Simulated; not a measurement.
# Thermal expansion of W

Tungsten (W), cubic, space group Im3̄m (No. 229), with a = 3.154 Å. Computed with PBEsol phonons from the program in the quasi-harmonic approximation.

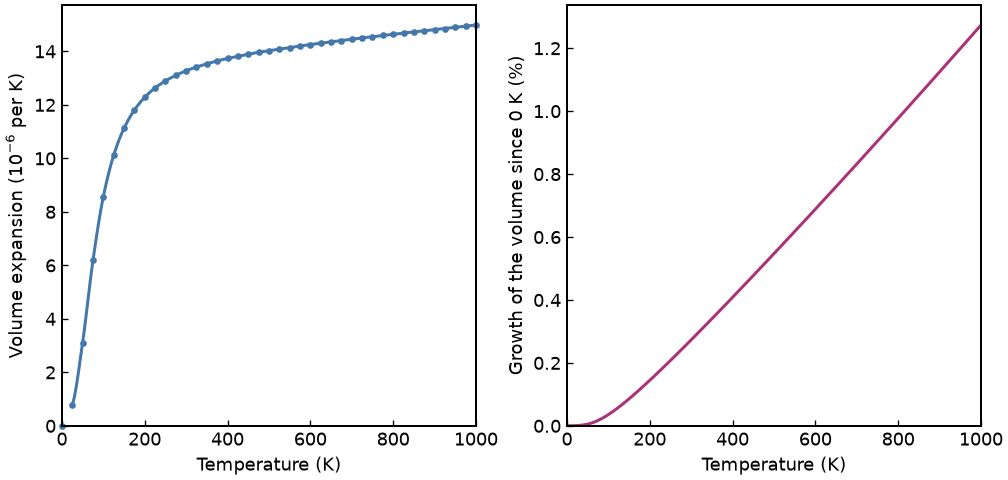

At 300 K the volume grows by 13.3 × 10⁻⁶ per kelvin, which is 4.4 × 10⁻⁶ for a length. From 0 to 1000 K the volume grows by 1.27 % in all. These are quasi-harmonic values: phonons at several volumes, no other anharmonic effects.

Run time: 72 s on 8 threads of Arm Neoverse V1, shared host (DFPT phonons, PBEsol, W, 1 atom, k-mesh 20×20×20, cutoff 420 eV, q-mesh 4×4×4).
